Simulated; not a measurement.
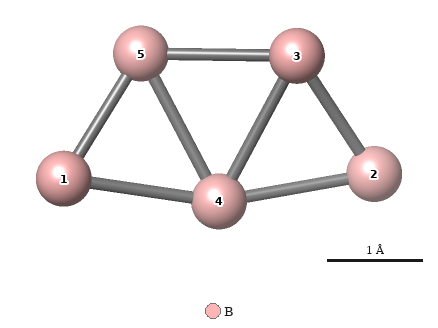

Figure 1. The structure (ball-and-stick view, seen on its broad side; atoms are numbered from 1 in the order of the input). Bond lengths as drawn: B–B 1.56 to 1.76 Å.

## B5: single-point calculation

The run: single-point calculation of B5, multiplicity 4. Method and program: UHF/STO-3G.

The geometry comes from this level: PBE-D4/def2-SVP.

## The input
```yaml
crystal:
  periodic: [false, false, false]
  atoms:
    - {symbol: B, position_ang: [-1.572430, -0.680258, -0.027789]}
    - {symbol: B, position_ang: [1.697021, -0.231568, -0.057914]}
    - {symbol: B, position_ang: [0.683141, 0.902662, 0.294233]}
    - {symbol: B, position_ang: [0.097827, -0.718139, -0.067593]}
    - {symbol: B, position_ang: [-0.905559, 0.727293, -0.140935]}
basis:
  gaussian: {orbitals: STO-3G}
magnetization: {spin_polarized: true, initial_magnetization: 3}
hamiltonian: {xc: hf}
scf: {omitted_lower_state_checks: [starts]}
output: {orbitals: {seedname: orbitals}}
```

Launch command:
```bash
dft run in.yaml --threads 4 --pin off --events-out ev --progress --plain --max-ram 3916MiB
```

## The program's output
```
Functional definition: HF
  name "HF"
  cite "Fock, Z. Phys. 61, 126 (1930) doi:10.1007/BF01340294"
  parent pbe
  exchange = exact_x
  correlation = 0
these checks for a lower state are left out or cut short: starts
329 factors; integrals over basis functions are off by at most 1.8e-4 eV
mean field evaluation 1: about -3298.8552 eV, gradient 1.3e1 eV
mean field evaluation 2: about -3298.9136 eV, gradient 1.3e1 eV
mean field evaluation 4: about -3303.6712 eV, gradient 3.5e0 eV
mean field evaluation 8: about -3304.0627 eV, gradient 3.2e-1 eV
mean field evaluation 16: about -3304.0713 eV, gradient 4.1e-5 eV
mean field -3304.07134265 eV, -121.4223822623 hartree, gradient 1.6e-5 eV, S^2 3.829231; 0 other end points of the search recorded, 0 dependent functions left out
reference -3304.07134265 eV, -121.4223822623 hartree; 14, 11 occupied and 11, 14 virtual orbitals, 329 factors
Total energy: -3304.07134265 eV, -121.4223822623 hartree
Checks for a lower state left out: starts
```

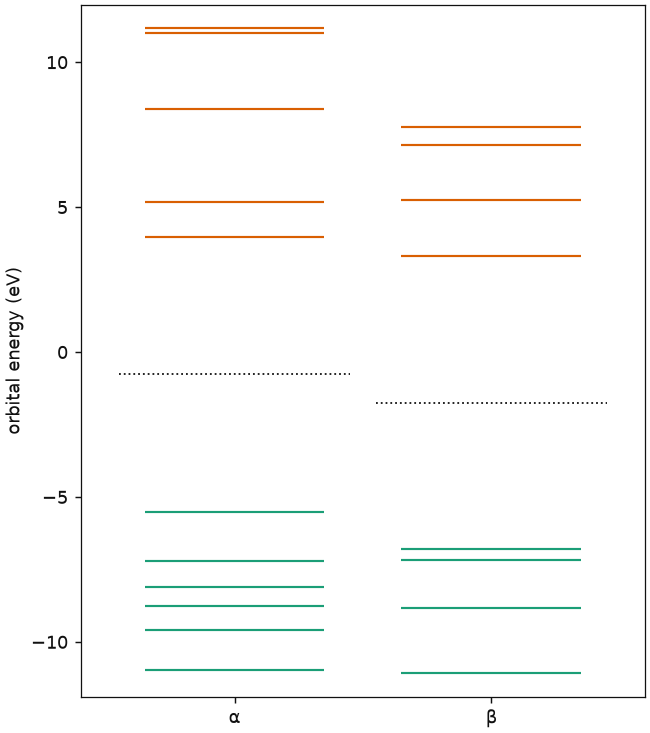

Figure 2. Orbital energies near the frontier for α and β spins; the dotted line parts filled from empty levels, and levels within 0.02 eV of each other stand side by side. α: highest filled −5.50 eV, lowest empty 3.98 eV, 9.48 eV apart; β: highest filled −6.80 eV, lowest empty 3.30 eV, 10.10 eV apart.

## Summary

- outcome: converged
- total energy: −3304.0713 eV
- ⟨S²⟩: 3.829
- SCF solution under orbital rotations: stable
- HOMO (either spin): −5.50 eV
- LUMO (either spin): 3.30 eV
- hardware: 4 threads of Arm Neoverse N1, 77 GiB of memory available, shared host
- peak memory: 0.29 GiB

Timing: the run behind this (5 atoms in its input) took 0.2 s (wall time) on 4 threads of Arm Neoverse N1. The machine was shared, so the time is rough. The program was a development build.
